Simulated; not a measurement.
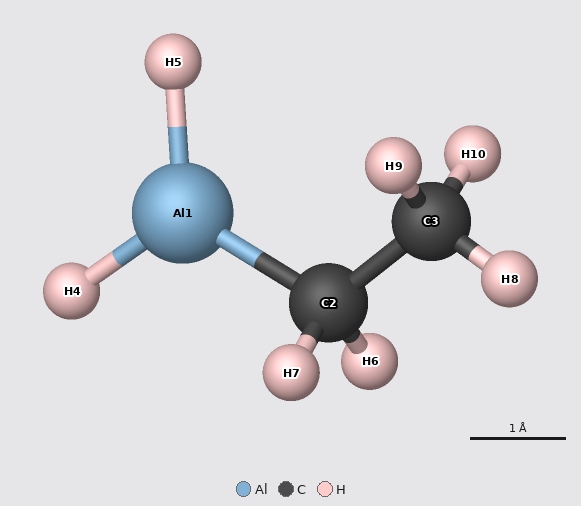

Figure 1. The structure as given in the input (ball-and-stick view, seen at a tilt; atoms are numbered from 1 in the order of the input). Sticks mark near contacts.

**C$_{2}$H$_{7}$Al: single-point calculation**

- system: C$_{2}$H$_{7}$Al
- method: RKS PBE-D4/def2-TZVPP

The geometry comes from this level: PBE0-D4/def2-TZVP.

## Output
```
Functional definition: PBE
  name "PBE"
  cite "Perdew, Burke & Ernzerhof, Phys. Rev. Lett. 77, 3865 (1996) doi:10.1103/PhysRevLett.77.3865"
  parent pbe
  parameter kappa = 0.804
  parameter beta = 0.06672455060314922
  exchange = pbe_x(kappa = kappa, mu = beta*pi^2/3)
  correlation = pbe_c(beta = beta)
1042 factors; their error is unknown
mean field evaluation 1: about -8765.1440 eV, gradient 7.4e1 eV
mean field evaluation 2: about -8686.5824 eV, gradient 1.5e2 eV
mean field evaluation 4: about -8778.4544 eV, gradient 5.4e0 eV
mean field evaluation 8: about -8778.5520 eV, gradient 1.4e-1 eV
mean field evaluation 16: about -8778.5303 eV, gradient 1.7e-4 eV
mean field -8778.53026727 eV, -322.6050370205 hartree, gradient 1.8e-5 eV, S^2 0.000000; 0 other end points of the search recorded, 0 dependent functions left out
reference -8778.53031584 eV, -322.6050388054 hartree; 16, 16 occupied and 186, 186 virtual orbitals, 1042 factors
Total energy: -8778.67673592 eV, -322.6104196441 hartree
```

This output came from the following input.

## Input file
```yaml
crystal:
  periodic: [false, false, false]
  atoms:
    - {symbol: Al, position_ang: [-0.773262, 0.959150, 0.835003]}
    - {symbol: C, position_ang: [-0.024820, -0.700160, 1.556850]}
    - {symbol: C, position_ang: [-0.023244, -1.916760, 0.632874]}
    - {symbol: H, position_ang: [-0.808717, 2.270086, 1.737075]}
    - {symbol: H, position_ang: [-1.350797, 1.020259, -0.647626]}
    - {symbol: H, position_ang: [-0.568084, -0.925102, 2.485425]}
    - {symbol: H, position_ang: [0.996143, -0.475956, 1.896558]}
    - {symbol: H, position_ang: [0.408534, -2.800474, 1.112679]}
    - {symbol: H, position_ang: [0.551632, -1.730588, -0.278372]}
    - {symbol: H, position_ang: [-1.034795, -2.183556, 0.314886]}
basis:
  gaussian: {orbitals: def2-TZVPP}
hamiltonian: {xc: pbe, dispersion: d4}
```

Run as:
```bash
dft run in.yaml --threads 8 --pin off --events-out ev --progress --plain --max-ram 19148MiB
```

## Results in brief

| quantity | value |
| --- | --- |
| outcome | converged |
| total energy | −8778.6767 eV |
| mean-field energy | −8778.5303 eV |
| dispersion energy | −0.1464 eV |
| SCF solution under orbital rotations | stable |
| hardware | 8 threads of Arm Neoverse V1, 23 GiB of memory available, shared host |
| wall time | 0.7 s (CPU time 4.2 s) |
| peak memory | 0.57 GiB |
